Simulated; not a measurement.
**Molecular dynamics, with input and output: C3H8OS (part 1 of 2)**

System: C3H8OS, SMILES COCCS.
Method: RKS BLYP/def2-SVP.

The geometry comes from this level: PBE0-D4/def2-TZVP. Figures and captions count atoms from 1; the log counts them from 0 in places.

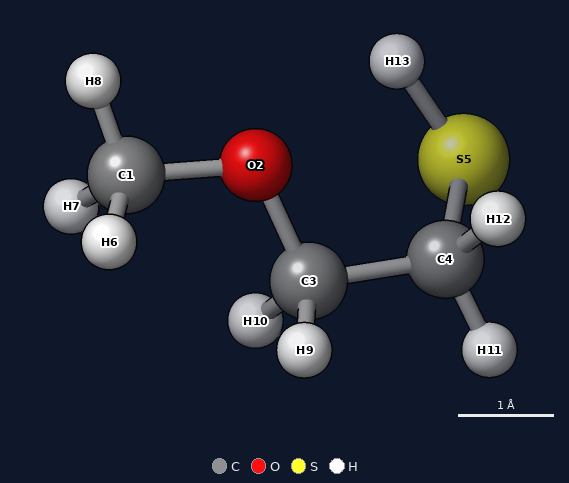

The input geometry (ball-and-stick view, seen at a tilt; atoms are numbered from 1 in the order of the input). Bond lengths as drawn: C–C 1.51 Å, C–H 1.09 to 1.10 Å, C–O 1.40 Å, C–S 1.81 Å and H–S 1.34 Å.

The input:
```yaml
crystal:
  periodic: [false, false, false]
  atoms:
    - {symbol: C, position_ang: [-1.080161, 1.377353, 0.896877]}
    - {symbol: O, position_ang: [-0.216873, 0.284442, 0.749355]}
    - {symbol: C, position_ang: [-0.257237, -0.263874, -0.540675]}
    - {symbol: C, position_ang: [0.766899, -1.366693, -0.630599]}
    - {symbol: S, position_ang: [2.472838, -0.781667, -0.480127]}
    - {symbol: H, position_ang: [-2.126248, 1.091717, 0.718443]}
    - {symbol: H, position_ang: [-0.819975, 2.190296, 0.205306]}
    - {symbol: H, position_ang: [-0.982966, 1.738056, 1.920905]}
    - {symbol: H, position_ang: [-1.259714, -0.674892, -0.745268]}
    - {symbol: H, position_ang: [-0.047102, 0.509403, -1.294234]}
    - {symbol: H, position_ang: [0.706043, -1.843583, -1.610894]}
    - {symbol: H, position_ang: [0.567598, -2.128061, 0.125973]}
    - {symbol: H, position_ang: [2.297298, -0.167095, 0.699738]}
basis:
  gaussian: {orbitals: def2-SVP}
hamiltonian: {xc: {name: BLYP}}
md: {timestep: 2 fs, n_steps: 20, ensemble: nve, temperature: 1500, initial_velocities: maxwell_boltzmann, seed: 237}
```

Run on 4 threads of Intel Xeon, 15 GiB of memory available, shared host.

Launched with:
```bash
dft run in.yaml --threads 4 --pin off --events-out ev --progress --plain --max-ram 10444MiB
```

Log:
```
Functional definition: BLYP
  name "BLYP"
  cite "Becke, Phys. Rev. A 38, 3098 (1988) doi:10.1103/PhysRevA.38.3098"
  cite "Lee, Yang & Parr, Phys. Rev. B 37, 785 (1988) doi:10.1103/PhysRevB.37.785"
  parameter beta = 0.0042
  parameter a = 0.04918
  parameter b = 0.132
  parameter c = 0.2533
  parameter d = 0.349
  exchange = b88_x(beta = beta)
  correlation = lyp_c(a = a, b = b, c = c, d = d)
1286 factors; their error is unknown
mean field evaluation 1: about -16103.3854 eV, gradient 6.3e1 eV
mean field evaluation 2: about -16084.7546 eV, gradient 1.1e2 eV
mean field evaluation 4: about -16113.3797 eV, gradient 8.1e0 eV
mean field evaluation 8: about -16113.4921 eV, gradient 1.5e-1 eV
mean field evaluation 16: about -16113.4275 eV, gradient 3.0e-4 eV
mean field -16113.42752715 eV, -592.1575395493 hartree, gradient 5.1e-5 eV, S^2 0.000000; 0 other end points of the search recorded, 0 dependent functions left out
the calculation of the forces begins
reference -16113.42784007 eV, -592.1575510489 hartree; 25, 25 occupied and 89, 89 virtual orbitals, 1286 factors
md step     0: t =     0.00 fs  T =  1500.0 K  F+E_penalty+E_count = -16113.42752715 eV  E_kin = 2.132790 eV  conserved = -16111.29473717 eV  (29 SCF iters)
these checks for a lower state are left out or cut short: starts, cluster_reference, orbital_swaps, neighbouring_geometries, increment
1286 factors; their error is unknown
mean field -16112.07953578 eV, -592.1080017803 hartree, gradient 9.9e-6 eV, S^2 0.000000; 0 other end points of the search recorded, 0 dependent functions left out
[... from here on the field's lines of each further geometry are left out, up to the last ...]
md step     1: t =     2.00 fs  T =   924.2 K  F+E_penalty+E_count = -16112.07953578 eV  E_kin = 1.314073 eV  conserved = -16110.76546303 eV  (29 SCF iters)
md step     2: t =     4.00 fs  T =   887.0 K  F+E_penalty+E_count = -16112.22945595 eV  E_kin = 1.261204 eV  conserved = -16110.96825224 eV  (30 SCF iters)
md step     3: t =     6.00 fs  T =   844.5 K  F+E_penalty+E_count = -16112.11685646 eV  E_kin = 1.200831 eV  conserved = -16110.91602586 eV  (29 SCF iters)
md step     4: t =     8.00 fs  T =   824.1 K  F+E_penalty+E_count = -16112.16279921 eV  E_kin = 1.171761 eV  conserved = -16110.99103832 eV  (30 SCF iters)
md step     5: t =    10.00 fs  T =   963.0 K  F+E_penalty+E_count = -16112.13897566 eV  E_kin = 1.369306 eV  conserved = -16110.76966981 eV  (30 SCF iters)
md step     6: t =    12.00 fs  T =  1322.8 K  F+E_penalty+E_count = -16112.92921329 eV  E_kin = 1.880899 eV  conserved = -16111.04831413 eV  (37 SCF iters)
md step     7: t =    14.00 fs  T =   789.7 K  F+E_penalty+E_count = -16111.83906226 eV  E_kin = 1.122858 eV  conserved = -16110.71620468 eV  (29 SCF iters)
md step     8: t =    16.00 fs  T =   892.4 K  F+E_penalty+E_count = -16112.03177496 eV  E_kin = 1.268877 eV  conserved = -16110.76289758 eV  (30 SCF iters)
md step     9: t =    18.00 fs  T =   714.4 K  F+E_penalty+E_count = -16111.76030538 eV  E_kin = 1.015729 eV  conserved = -16110.74457657 eV  (31 SCF iters)
md step    10: t =    20.00 fs  T =   774.8 K  F+E_penalty+E_count = -16111.81161915 eV  E_kin = 1.101652 eV  conserved = -16110.70996691 eV  (30 SCF iters)
md step    11: t =    22.00 fs  T =   853.6 K  F+E_penalty+E_count = -16111.68169451 eV  E_kin = 1.213731 eV  conserved = -16110.46796385 eV  (30 SCF iters)
md step    12: t =    24.00 fs  T =  1039.4 K  F+E_penalty+E_count = -16112.24190701 eV  E_kin = 1.477816 eV  conserved = -16110.76409108 eV  (37 SCF iters)
md step    13: t =    26.00 fs  T =   654.7 K  F+E_penalty+E_count = -16111.35371901 eV  E_kin = 0.930940 eV  conserved = -16110.42277941 eV  (31 SCF iters)
md step    14: t =    28.00 fs  T =   951.7 K  F+E_penalty+E_count = -16111.79425683 eV  E_kin = 1.353240 eV  conserved = -16110.44101676 eV  (30 SCF iters)
md step    15: t =    30.00 fs  T =   630.1 K  F+E_penalty+E_count = -16111.12401378 eV  E_kin = 0.895867 eV  conserved = -16110.22814667 eV  (30 SCF iters)
md step    16: t =    32.00 fs  T =   989.2 K  F+E_penalty+E_count = -16111.98987322 eV  E_kin = 1.406531 eV  conserved = -16110.58334223 eV  (30 SCF iters)
md step    17: t =    34.00 fs  T =   815.2 K  F+E_penalty+E_count = -16111.13294617 eV  E_kin = 1.159073 eV  conserved = -16109.97387336 eV  (30 SCF iters)
md step    18: t =    36.00 fs  T =  1256.2 K  F+E_penalty+E_count = -16112.00642715 eV  E_kin = 1.786179 eV  conserved = -16110.22024857 eV  (30 SCF iters)
md step    19: t =    38.00 fs  T =   800.9 K  F+E_penalty+E_count = -16110.64054246 eV  E_kin = 1.138753 eV  conserved = -16109.50178949 eV  (30 SCF iters)
the calculation of the forces begins
reference -16110.88096795 eV, -592.0639552246 hartree; 25, 25 occupied and 89, 89 virtual orbitals, 1286 factors
1286 factors; their error is unknown
mean field evaluation 192: about -16110.9393 eV, gradient 1.0e0 eV
mean field -16110.88062727 eV, -592.0639427050 hartree, gradient 1.9e-5 eV, S^2 0.000000; 1 other end points of the search recorded, 0 dependent functions left out
the calculation of the forces begins
reference -16110.88096794 eV, -592.0639552246 hartree; 25, 25 occupied and 89, 89 virtual orbitals, 1286 factors
md step    20: t =    40.00 fs  T =  1142.0 K  F+E_penalty+E_count = -16110.88062727 eV  E_kin = 1.623818 eV  conserved = -16109.25680954 eV  (31 SCF iters)
```

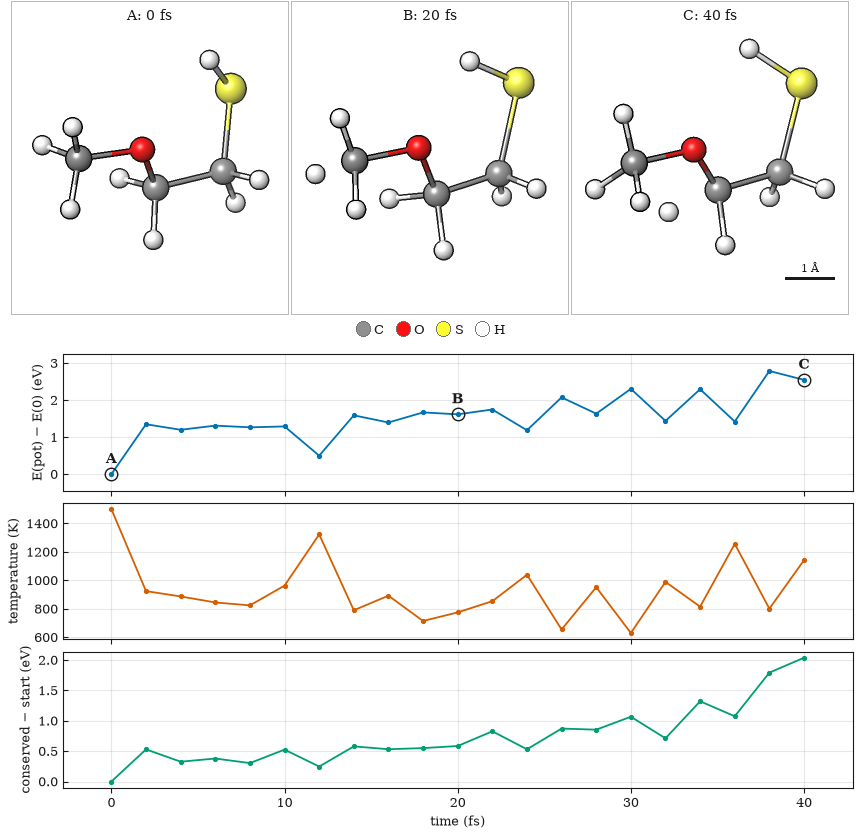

Frames of the molecular dynamics (ball-and-stick, seen at a tilt) above the curves, on which the letters mark them. The trajectory kept here has 21 frames over 40 fs. The temperature starts at 1500 K, ranges from 630 to 1500 K and averages 901 K over the second half. The potential energy ends 2.547 eV above its first value. The conserved quantity stays within 2 eV. After an unweighted best fit of the last frame on the first, the root-mean-square displacement is 0.43 Å, and S5 has moved furthest (0.81 Å).

```
Total energy: -16110.88096794 eV, -592.0639552246 hartree
Atom 0 at    -1.281718     1.441855     1.008128 Å, force    -1.300169    -0.134359    -3.166347 eV/Å
Atom 1 at    -0.305239     0.464241     0.725551 Å, force     1.618428    -0.548752    -0.269472 eV/Å
Atom 2 at    -0.371589    -0.311965    -0.384953 Å, force    -3.180320    -0.535958    -3.759036 eV/Å
Atom 3 at     0.809302    -1.283083    -0.857662 Å, force     0.240756     2.035079     4.129518 eV/Å
Atom 4 at     2.651991    -0.926777    -0.441777 Å, force    -0.518376     0.275645    -0.060495 eV/Å
Atom 5 at    -2.229390     0.983565     1.423595 Å, force     0.507474     0.324542     0.128244 eV/Å
Atom 6 at    -1.664840     1.967661    -0.091618 Å, force     1.128429    -0.780515     2.690657 eV/Å
Atom 7 at    -0.692250     2.055336     1.681809 Å, force    -0.599492     1.134286     0.521762 eV/Å
Atom 8 at    -1.441832    -0.926676    -0.390510 Å, force     2.208963     0.810377    -0.076871 eV/Å
Atom 9 at    -0.664458     0.446174    -1.696864 Å, force     0.726216    -1.079680     3.175917 eV/Å
Atom 10 at     0.683490    -1.292261    -1.863970 Å, force    -0.084246    -0.152160    -3.725968 eV/Å
Atom 11 at     0.708288    -2.279486    -0.478749 Å, force    -0.388398    -1.074864     0.629784 eV/Å
Atom 12 at     2.599403     0.331255     0.118780 Å, force    -0.359265    -0.273641    -0.217692 eV/Å
Dipole moment:    -0.408966     0.135743     0.120080 e Å
```

Trajectory as extended XYZ (Å, eV, eV/Å), 21 frames, from step=0 to step=20:
```
13
Properties=species:S:1:pos:R:3:forces:R:3 step=0 time_fs=0.0 energy=-16113.42753 temperature=1500.0
C    -1.0802    1.3774    0.8969    0.1029  -0.0629   0.1187
O    -0.2169    0.2844    0.7494    0.3258  -0.1533   0.5180
C    -0.2572   -0.2639   -0.5407   -0.0086  -0.1326   0.0260
C     0.7669   -1.3667   -0.6306   -0.0998  -0.0316  -0.0733
S     2.4728   -0.7817   -0.4801    0.9746  -0.0259  -0.4322
H    -2.1262    1.0917    0.7184   -0.6024  -0.0672  -0.0925
H    -0.8200    2.1903    0.2053    0.0592   0.5019  -0.3546
H    -0.9830    1.7381    1.9209    0.0061   0.2457   0.5472
H    -1.2597   -0.6749   -0.7453   -0.5394  -0.2018  -0.1798
H    -0.0471    0.5094   -1.2942    0.0745   0.3624  -0.4575
H     0.7060   -1.8436   -1.6109   -0.0341  -0.2682  -0.4744
H     0.5676   -2.1281    0.1260   -0.1613  -0.4142   0.3781
H     2.2973   -0.1671    0.6997   -0.0975   0.2476   0.4763
13
Properties=species:S:1:pos:R:3:forces:R:3 step=1 time_fs=2.0 energy=-16112.07954 temperature=924.2
C    -1.0864    1.3775    0.8799   -1.4819  -4.9632   5.8430
O    -0.2241    0.2864    0.7492    0.6935   0.3514   0.7115
C    -0.2853   -0.2583   -0.5143    3.1947   1.9357  -2.5025
C     0.7707   -1.3447   -0.6510   -0.6915  -2.5642  -1.1125
S     2.4888   -0.7934   -0.4756    0.7726   0.3175  -0.2027
H    -2.1349    1.1152    0.8089   -1.0676  -0.4194  -0.3775
H    -0.8826    2.0963    0.2995    1.8166   6.1779  -5.5722
H    -0.9829    1.7877    1.8907    0.1949  -0.0096   0.5929
H    -1.2181   -0.6988   -0.6201   -2.7814  -1.0377  -0.9700
H    -0.0408    0.5928   -1.4609   -0.8472  -1.8241   2.2279
H     0.6468   -1.9030   -1.7404    0.4111   1.3041   2.3552
H     0.6009   -2.1679    0.1431   -0.0746   0.8477  -0.9004
H     2.3159   -0.0962    0.6897   -0.1393  -0.1161  -0.0928
13
Properties=species:S:1:pos:R:3:forces:R:3 step=2 time_fs=4.0 energy=-16112.22946 temperature=887.0
C    -1.0973    1.3617    0.8818   -0.3787   2.3840   1.1388
O    -0.2297    0.2892    0.7507    0.7277   0.9722   0.8791
C    -0.3031   -0.2465   -0.4959    1.1749  -0.0816  -3.6008
C     0.7723   -1.3309   -0.6750   -0.9720  -2.8782  -0.7541
S     2.5057   -0.8047   -0.4714    0.5817   0.6803   0.0226
H    -2.1845    1.1227    0.8849   -0.0761  -0.3465  -0.5965
H    -0.8758    2.2388    0.1803   -0.2598  -0.9033   0.0530
H    -0.9753    1.8370    1.8832    0.3222  -0.3250   0.0776
H    -1.2829   -0.7625   -0.5320   -0.4308   0.1475  -1.0254
H    -0.0670    0.6063   -1.5422   -1.0148  -1.8812   2.8493
H     0.6033   -1.9125   -1.7798    0.6597   1.6045   2.6443
H     0.6314   -2.1752    0.1258   -0.1923   1.1004  -1.1310
H     2.3291   -0.0298    0.6762   -0.1415  -0.4731  -0.5567
13
Properties=species:S:1:pos:R:3:forces:R:3 step=3 time_fs=6.0 energy=-16112.11686 temperature=844.5
C    -1.1095    1.3536    0.8873   -0.6784   4.1292   0.2233
O    -0.2335    0.2944    0.7543    0.5280   1.3612   0.8470
C    -0.3172   -0.2350   -0.4891   -0.4276  -1.8804  -3.7809
C     0.7708   -1.3264   -0.7014   -0.8876  -1.3405   0.2107
S     2.5234   -0.8152   -0.4671    0.4144   0.7858  -0.0745
H    -2.2369    1.1169    0.9381    0.9980  -0.1658  -0.7479
H    -0.8788    2.3467    0.0632   -0.7548  -2.7426   1.7034
H    -0.9554    1.8738    1.8786    0.2756  -0.5070  -0.3797
H    -1.3642   -0.8206   -0.4832    1.3972   1.0879  -1.0230
H    -0.1320    0.5478   -1.5144   -0.9330  -1.4233   2.7775
H     0.5850   -1.8606   -1.7180    0.6212   0.9550   1.1326
H     0.6545   -2.1404    0.0652   -0.3885   0.3068  -0.2960
H     2.3369    0.0186    0.6413   -0.1645  -0.5664  -0.5924
13
Properties=species:S:1:pos:R:3:forces:R:3 step=4 time_fs=8.0 energy=-16112.16280 temperature=824.1
C    -1.1239    1.3588    0.8935   -0.4379   3.7750  -0.3030
O    -0.2360    0.3029    0.7600    0.3207   1.3157   0.5757
C    -0.3326   -0.2295   -0.4945   -0.9462  -3.9107  -1.2306
C     0.7664   -1.3262   -0.7272    0.1352   2.7542   3.8868
S     2.5415   -0.8247   -0.4629    0.2147   0.4958  -0.5130
H    -2.2512    1.1047    0.9626    1.1041  -0.0670  -0.6888
H    -0.9108    2.3496    0.0113   -0.7774  -2.7608   1.9971
H    -0.9249    1.8913    1.8595    0.1326  -0.3228  -0.2084
H    -1.3921   -0.8369   -0.4735    1.7025   1.1250  -0.8955
H    -0.2328    0.4348   -1.3803   -0.4502   0.6883   0.3367
H     0.5905   -1.7720   -1.6127   -0.1696  -1.5335  -4.0587
H     0.6627   -2.0939   -0.0067   -0.5954  -1.2641   1.3014
H     2.3384    0.0452    0.5837   -0.2330  -0.2950  -0.1997
13
Properties=species:S:1:pos:R:3:forces:R:3 step=5 time_fs=10.0 energy=-16112.13898 temperature=963.0
C    -1.1397    1.3760    0.8987    0.3949   2.4847  -0.8648
O    -0.2377    0.3145    0.7671    0.2432   0.8410   0.1601
C    -0.3511   -0.2366   -0.5038   -0.2224  -8.3805   6.2894
C     0.7625   -1.3171   -0.7404    0.0426   2.1784   2.7207
S     2.5598   -0.8337   -0.4593   -0.0424   0.0000  -1.0075
H    -2.2231    1.0900    0.9607    0.2057  -0.1250  -0.3594
H    -0.9725    2.2468    0.0358   -0.5657  -1.8528   1.5189
H    -0.8894    1.8963    1.8324   -0.0182   0.1223   0.4008
H    -1.3547   -0.8102   -0.4982    0.7340   0.3026  -0.5365
H    -0.3507    0.3482   -1.2333    0.0110   6.4375  -6.8488
H     0.5896   -1.7423   -1.6629    0.0558  -1.0373  -2.9544
H     0.6481   -2.0958   -0.0288   -0.5464  -1.1940   1.1070
H     2.3310    0.0606    0.5185   -0.2919   0.2232   0.3745
```

The run behind this (13 atoms in its input) took 17 s (wall time) on 4 threads of Intel Xeon 6975P-C. The machine was shared, so the time is rough. The program was a development build.
